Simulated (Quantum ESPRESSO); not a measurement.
# YS (Fm-3m): potentials for phonons, part 2 of 2

Wanted: the same phonon run on YS (Fm-3m) at several levels.

Quantum ESPRESSO 7.5; DFT LDA, scalar-relativistic, plane waves, PseudoDojo norm-conserving pseudopotentials.

So far. Step 5 (Linear response at Γ): The acoustic modes at Γ come out as far as 1.3 cm⁻¹ from zero, where they should vanish, a small numerical error. The relaxed cell has a = 5.417 Å (conventional setting).

### 6. Modes with the sum rule

A rigid shift of the crystal must cost nothing, but grids and finite bases break this; the acoustic sum rule is imposed before the matrix is diagonalised again.

File dynmat.in:

```
&INPUT
  fildyn = 'g.dyn'
  asr    = 'simple'
  fileig = 'dynmat.eig'
/
```

On the command line:

```sh
$ dynmat.x -in dynmat.in > dynmat.out
```

Log:

```text
[banner, memory and clock lines left out]
Program DYNMAT v.7.5

     Reading Dynamical Matrix from file g.dyn
     ...Force constants read
     ...epsilon and Z* not read (not found on file)
     A direction for q was not specified:TO-LO splitting will be absent

     Polarizability (A^3 units)
     multiply by 1.000000 for Clausius-Mossotti correction
         0.000000    0.000000    0.000000
         0.000000    0.000000    0.000000
         0.000000    0.000000    0.000000

     IR activities are in (D/A)^2/amu units

# mode   [cm-1]    [THz]      IR
    1     -0.00   -0.0000    0.0000
    2     -0.00   -0.0000    0.0000
    3      0.00    0.0000    0.0000
    4    308.97    9.2628    0.0000
    5    308.97    9.2628    0.0000
    6    308.97    9.2628    0.0000
```

It took 0.49 s on 1 thread of Arm Neoverse N1, shared host.

Unit eigenvectors of the mass-weighted matrix after the sum rule; no LO-TO term. The modes at Γ (shares of kinetic energy by element, %):

```
mode  frequency (cm⁻¹)  symmetry  Y %  S %
   1               0.0  acoustic   73   27
   2               0.0  acoustic   73   27
   3               0.0  acoustic   73   27
   4             309.0       T1u   27   73
   5             309.0       T1u   27   73
   6             309.0       T1u   27   73
```

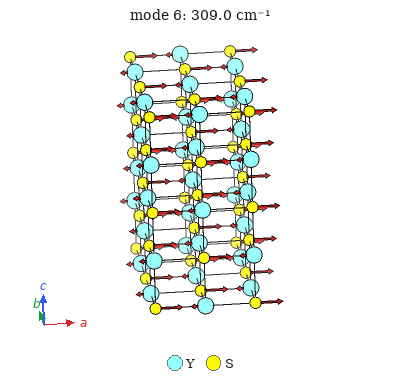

Displacement patterns of mode 6 at Γ; arrows are exaggerated. 1×2×2 conventional cells are drawn. Some periodic images of atoms are drawn too.

The rule moves no optical mode by more than 0.1 cm⁻¹.

### 7. Relaxation, LDA, GBRV ultrasoft

Each level has its own equilibrium cell, and frequencies belong to that cell.

The potential files change with the level, under the same file names as before.

This step: DFT LDA, scalar-relativistic, plane waves, GBRV ultrasoft pseudopotentials (Quantum ESPRESSO 7.5).

File relax.in:

```
&CONTROL
  calculation   = 'vc-relax'
  prefix        = 'x'
  outdir        = './tmp'
  pseudo_dir    = './pseudo'
  tprnfor       = .true.
  tstress       = .true.
  forc_conv_thr = 2.0d-05
  etot_conv_thr = 1.0d-07
  nstep         = 40
/
&SYSTEM
  ibrav       = 0
  nat         = 2
  ntyp        = 2
  ecutwfc     = 48
  ecutrho     = 288.0
  occupations = 'smearing'
  smearing    = 'mv'
  degauss     = 0.02
/
&ELECTRONS
  conv_thr         = 1.0d-11
  mixing_beta      = 0.7
  electron_maxstep = 100
/
&IONS
/
&CELL
  press_conv_thr = 0.2
/
ATOMIC_SPECIES
 Y      88.9058  Y.upf
 S      32.0600  S.upf
CELL_PARAMETERS angstrom
     0.000000000    2.708549388    2.708549388
     2.708549388    0.000000000    2.708549388
     2.708549388    2.708549388    0.000000000
ATOMIC_POSITIONS crystal
 Y      0.500000000   0.500000000   0.500000000
 S      0.000000000   0.000000000   0.000000000
K_POINTS automatic
 12 12 12 0 0 0
```

On the command line:

```sh
$ OMP_NUM_THREADS=1 mpirun -n 4 pw.x -nk 4 -in relax.in > relax.out
```

Log:

```text
[banners, grids, parts of the stress and lines that vanish by symmetry left out]
[banner, memory and clock lines left out]
Program PWSCF v.7.5

[...]
kinetic-energy cutoff     =      48.0000  Ry
     charge density cutoff     =     288.0000  Ry
     scf convergence threshold =      1.0E-11
[...]
energy convergence thresh.=      1.0E-07
     force convergence thresh. =      2.0E-05
     press convergence thresh. =      2.0E-01
     Exchange-correlation=  SLA  PZ   NOGX NOGC
                           (   1   1   0   0   0   0   0)
[...]
48 Sym. Ops., with inversion, found
[...]
number of k points=    72  Marzari-Vanderbilt smearing, width (Ry)=  0.0200
[...]
End of self-consistent calculation
[...]
the Fermi energy is    12.8222 ev
!    total energy              =    -117.23543173 Ry
[...]
convergence has been achieved in  13 iterations
[...]
atom    1 type  1   force =    -0.00000000    0.00000000    0.00000000
     atom    2 type  2   force =     0.00000000    0.00000000   -0.00000000
     Total force =     0.000000     Total SCF correction =     0.000000
[...]
total   stress  (Ry/bohr**3)                   (kbar)     P=       -0.56
[...]
number of bfgs steps    =   0
[...]
CELL_PARAMETERS (angstrom)
[...]
ATOMIC_POSITIONS (crystal)
Y                0.5000000000        0.5000000000        0.5000000000
S               -0.0000000000       -0.0000000000        0.0000000000
[...]
New effective cutoffs (rho, wfc):  287.50   48.01
[...]
End of self-consistent calculation
[...]
the Fermi energy is    12.8261 ev
!    total energy              =    -117.23543040 Ry
[...]
convergence has been achieved in   3 iterations
[...]
atom    1 type  1   force =     0.00000000    0.00000000    0.00000000
     atom    2 type  2   force =     0.00000000    0.00000000   -0.00000000
     Total force =     0.000000     Total SCF correction =     0.000000
[...]
total   stress  (Ry/bohr**3)                   (kbar)     P=       -0.25
[...]
number of bfgs steps    =   1
[...]
resetting bfgs history
[...]
CELL_PARAMETERS (angstrom)
[...]
ATOMIC_POSITIONS (crystal)
Y                0.5000000000        0.5000000000        0.5000000000
S               -0.0000000000       -0.0000000000        0.0000000000
[...]
New effective cutoffs (rho, wfc):  287.50   48.01
[...]
End of self-consistent calculation
[...]
the Fermi energy is    12.8261 ev
!    total energy              =    -117.23543040 Ry
[...]
convergence has been achieved in   1 iterations
[...]
atom    1 type  1   force =     0.00000000    0.00000000   -0.00000000
     atom    2 type  2   force =     0.00000000    0.00000000   -0.00000000
     Total force =     0.000000     Total SCF correction =     0.000000
[...]
total   stress  (Ry/bohr**3)                   (kbar)     P=       -0.24
[...]
number of bfgs steps    =   1
[...]
resetting bfgs history
     Message from routine bfgs:
[...]
CELL_PARAMETERS (angstrom)
[...]
ATOMIC_POSITIONS (crystal)
Y                0.5000000000        0.5000000000        0.5000000000
S               -0.0000000000       -0.0000000000        0.0000000000
[...]
New effective cutoffs (rho, wfc):  287.50   48.01
[...]
End of self-consistent calculation
[...]
the Fermi energy is    12.8261 ev
!    total energy              =    -117.23543040 Ry
[...]
convergence has been achieved in   1 iterations
[...]
atom    1 type  1   force =     0.00000000   -0.00000000   -0.00000000
     atom    2 type  2   force =     0.00000000    0.00000000   -0.00000000
     Total force =     0.000000     Total SCF correction =     0.000000
[...]
total   stress  (Ry/bohr**3)                   (kbar)     P=       -0.24
[...]
Message from routine bfgs:
[...]
bfgs failed after   4 scf cycles and   1 bfgs steps, convergence not achieved
[...]
End of BFGS Geometry Optimization
     Final enthalpy           =    -117.2354303971 Ry
     File ./tmp/x.bfgs deleted, as requested
[...]
CELL_PARAMETERS (angstrom)
[...]
ATOMIC_POSITIONS (crystal)
Y                0.5000000000        0.5000000000        0.5000000000
S               -0.0000000000       -0.0000000000        0.0000000000
[...]
XML data file, charge density, pseudopotentials, collected wavefunctions
```

It took 23 s on 4 MPI ranks.

The run stopped without converging: the BFGS search stopped short of its thresholds.

Forces and stress had fallen to the noise beside the minimum, so the last cell was taken on.

Over 4 steps the volume went from 19.87 to 19.86 Å³ an atom and the energy fell by -0.00905 meV an atom.

### 8. Ground state, LDA, GBRV ultrasoft

File scf.in:

```
&CONTROL
  calculation = 'scf'
  prefix      = 'x'
  outdir      = './tmp'
  pseudo_dir  = './pseudo'
  tprnfor     = .true.
  tstress     = .true.
/
&SYSTEM
  ibrav       = 0
  nat         = 2
  ntyp        = 2
  ecutwfc     = 40.0
  ecutrho     = 240.0
  occupations = 'smearing'
  smearing    = 'mv'
  degauss     = 0.02
/
&ELECTRONS
  conv_thr         = 1.0d-12
  mixing_beta      = 0.7
  electron_maxstep = 100
/
ATOMIC_SPECIES
 Y      88.9058  Y.upf
 S      32.0600  S.upf
CELL_PARAMETERS angstrom
     0.000000000    2.708292651    2.708292651
     2.708292651    0.000000000    2.708292651
     2.708292651    2.708292651    0.000000000
ATOMIC_POSITIONS crystal
 Y      0.500000000   0.500000000   0.500000000
 S      0.000000000   0.000000000   0.000000000
K_POINTS automatic
 12 12 12 0 0 0
```

On the command line:

```sh
$ OMP_NUM_THREADS=1 mpirun -n 4 pw.x -nk 4 -in scf.in > scf.out
```

Log:

```text
[banners, grids, parts of the stress and lines that vanish by symmetry left out]
[banner, memory and clock lines left out]
Program PWSCF v.7.5

[...]
kinetic-energy cutoff     =      40.0000  Ry
     charge density cutoff     =     240.0000  Ry
     scf convergence threshold =      1.0E-12
[...]
Exchange-correlation=  SLA  PZ   NOGX NOGC
                           (   1   1   0   0   0   0   0)
[...]
48 Sym. Ops., with inversion, found
[...]
number of k points=    72  Marzari-Vanderbilt smearing, width (Ry)=  0.0200
[...]
End of self-consistent calculation
[...]
the Fermi energy is    12.8275 ev
!    total energy              =    -117.23515882 Ry
[...]
convergence has been achieved in  13 iterations
[...]
atom    1 type  1   force =    -0.00000000    0.00000000    0.00000000
     atom    2 type  2   force =     0.00000000   -0.00000000   -0.00000000
     Total force =     0.000000     Total SCF correction =     0.000000
[...]
total   stress  (Ry/bohr**3)                   (kbar)     P=       -0.89
[...]
XML data file, charge density, pseudopotentials, collected wavefunctions
```

Run time: 15 s. Hardware: 4 MPI ranks.

This step gave:

```
volume per atom : 19.86 Å³
pressure        : -0.08900 GPa
```

### 9. Zone-centre response, LDA, GBRV ultrasoft

It starts from a fresh copy of the ground state of step 8.

File ph.in:

```
phonons
&INPUTPH
  prefix       = 'x'
  outdir       = './tmp'
  fildyn       = 'g.dyn'
  tr2_ph       = 1.0d-18
  alpha_mix(1) = 0.4
  nmix_ph      = 8
/
0.000000000000 0.000000000000 0.000000000000
```

On the command line:

```sh
$ OMP_NUM_THREADS=1 mpirun -n 4 ph.x -nk 4 -in ph.in > ph.out
```

Log:

```text
[banners, grids, parts of the stress and lines that vanish by symmetry left out]
[banner, memory and clock lines left out]
Program PHONON v.7.5

[...]
Exchange-correlation= PZ
                           (   1   1   0   0   0   0   0)
[...]
kinetic-energy cut-off    =      40.0000  Ry
     charge density cut-off    =     240.0000  Ry
     convergence threshold     =      1.0E-18
[...]
Exchange-correlation= PZ
                           (   1   1   0   0   0   0   0)
[...]
q = (   0.0000000   0.0000000   0.0000000 )
     49 Sym.Ops. (with q -> -q+G )
     G cutoff =  318.4714  (  16865 G-vectors)     FFT grid: ( 36, 36, 36)
     G cutoff =  212.3143  (   9257 G-vectors)  smooth grid: ( 30, 30, 30)
     number of k points=    72  Marzari-Vanderbilt smearing, width (Ry)=  0.0200
[...]
Mode symmetry, O_h (m-3m)  point group:
[...]
Representation #   1 modes #   1   2   3
[...]
End of self-consistent calculation
     Convergence has been achieved
     Representation #   2 modes #   4   5   6
[...]
End of self-consistent calculation
     Convergence has been achieved
[...]
q = (    0.000000000   0.000000000   0.000000000 )
[...]
freq (    1) =      -0.186451 [THz] =      -6.219335 [cm-1]
     freq (    2) =      -0.186451 [THz] =      -6.219335 [cm-1]
     freq (    3) =      -0.186451 [THz] =      -6.219335 [cm-1]
     freq (    4) =       9.273675 [THz] =     309.336485 [cm-1]
     freq (    5) =       9.273675 [THz] =     309.336485 [cm-1]
     freq (    6) =       9.273675 [THz] =     309.336485 [cm-1]
[...]
Mode symmetry, O_h (m-3m)  point group:
     freq (   1-   3) =         -6.2  [cm-1]   --> T_1u G_15  G_4- I
     freq (   4-   6) =        309.3  [cm-1]   --> T_1u G_15  G_4- I
```

The job ended after 2.7 min (4 MPI ranks; 11 min of CPU time).

Numbers from this step:

```
largest acoustic frequency at the zone centre before the sum rule : -6.22 cm⁻¹
highest optical zone-centre mode (no LO-TO term)                  : 309.3 cm⁻¹
lowest optical zone-centre mode                                   : 309.3 cm⁻¹
```

The acoustic modes at Γ come out as far as 6.2 cm⁻¹ from zero, where they should vanish, a small numerical error.

### 10. Zone-centre analysis, LDA, GBRV ultrasoft

dynmat.in is that of step 6.

On the command line:

```sh
$ dynmat.x -in dynmat.in > dynmat.out
```

Log:

```text
[banner, memory and clock lines left out]
Program DYNMAT v.7.5

     Reading Dynamical Matrix from file g.dyn
     ...Force constants read
     ...epsilon and Z* not read (not found on file)
     A direction for q was not specified:TO-LO splitting will be absent

     Polarizability (A^3 units)
     multiply by 1.000000 for Clausius-Mossotti correction
         0.000000    0.000000    0.000000
         0.000000    0.000000    0.000000
         0.000000    0.000000    0.000000

     IR activities are in (D/A)^2/amu units

# mode   [cm-1]    [THz]      IR
    1     -0.00   -0.0000    0.0000
    2     -0.00   -0.0000    0.0000
    3      0.00    0.0000    0.0000
    4    309.41    9.2759    0.0000
    5    309.41    9.2759    0.0000
    6    309.41    9.2759    0.0000
```

It took 0.48 s on 1 thread.

This step gave:

```yaml
highest_optical_zone_centre_mode_no_lo_to_term: 309.4 cm⁻¹
lowest_optical_zone_centre_mode: 309.4 cm⁻¹
```

Unit eigenvectors of the mass-weighted matrix after the sum rule; no LO-TO term. The modes at Γ (shares of kinetic energy by element, %):

```
mode  frequency (cm⁻¹)  symmetry  Y %  S %
   1               0.0  acoustic   73   27
   2               0.0  acoustic   73   27
   3               0.0  acoustic   73   27
   4             309.4       T1u   27   73
   5             309.4       T1u   27   73
   6             309.4       T1u   27   73
```

With LDA and GBRV ultrasoft the highest optical mode lies at 309 cm⁻¹, +0.1 % from the first level, in a cell of the same volume.

### 11. All levels side by side

Simple sum rule. Levels:

```
functional                  potentials  ecutwfc (Ry)    k mesh  volume (Å³/atom)  pressure (GPa)  gap (eV)  optical mode 1 (cm⁻¹)  optical mode 2 (cm⁻¹)  optical mode 3 (cm⁻¹)  mean ε∞  CPU time (s)
       LDA  PseudoDojo norm-conserving            72  12x12x12             19.87           -0.01         0                    309                    309                    309        –          1054
       LDA              GBRV ultrasoft            40  12x12x12             19.86           -0.09         0                  309.4                  309.4                  309.4        –           696
```

### 12. Outcome

| Property | Result |
| --- | --- |
| space group after relaxation | Fm-3m |
| volume per atom | 19.9 Å³ |
| highest optical zone-centre mode (no LO-TO term) | 309.0 cm⁻¹ |
| imaginary optical modes at the zone centre, first level (no q mesh in this session) | none |
| highest listed optical mode, LDA with PseudoDojo NC | 309.0 cm⁻¹ |
| highest listed optical mode, LDA with GBRV ultrasoft | 309.4 cm⁻¹ |

**Reading.** Counted from their means, the levels span 0.0 % in volume and 0.1 % in the highest listed mode, with one functional throughout. At the LDA level the optical modes of YS (Fm-3m) at the zone centre lie at 309 cm⁻¹. These are harmonic frequencies at zero temperature: anharmonic shifts and linewidths and thermal expansion are left out. In a metal the frequencies hang on the k mesh and the smearing, most of all near Kohn anomalies. The runs are without spin polarisation, although the cell has an odd electron count or an open d or f shell, so a magnetic state was not tested. The LDA runs differ in the fit of the correlation energy, Perdew-Zunger in some and Perdew-Wang in others.

[Host names and launcher messages were left out of these logs when they were recorded.]

[Logs are printed without paths, hosts, clocks, repeated set-up lines and the standing remarks that a program may print on its own settings, such as how far it seeks lower states.]

[Hosts, paths, dates, database ids (printed as entryN), source tags and the programs' standing remarks are cut or masked in the printed files.]
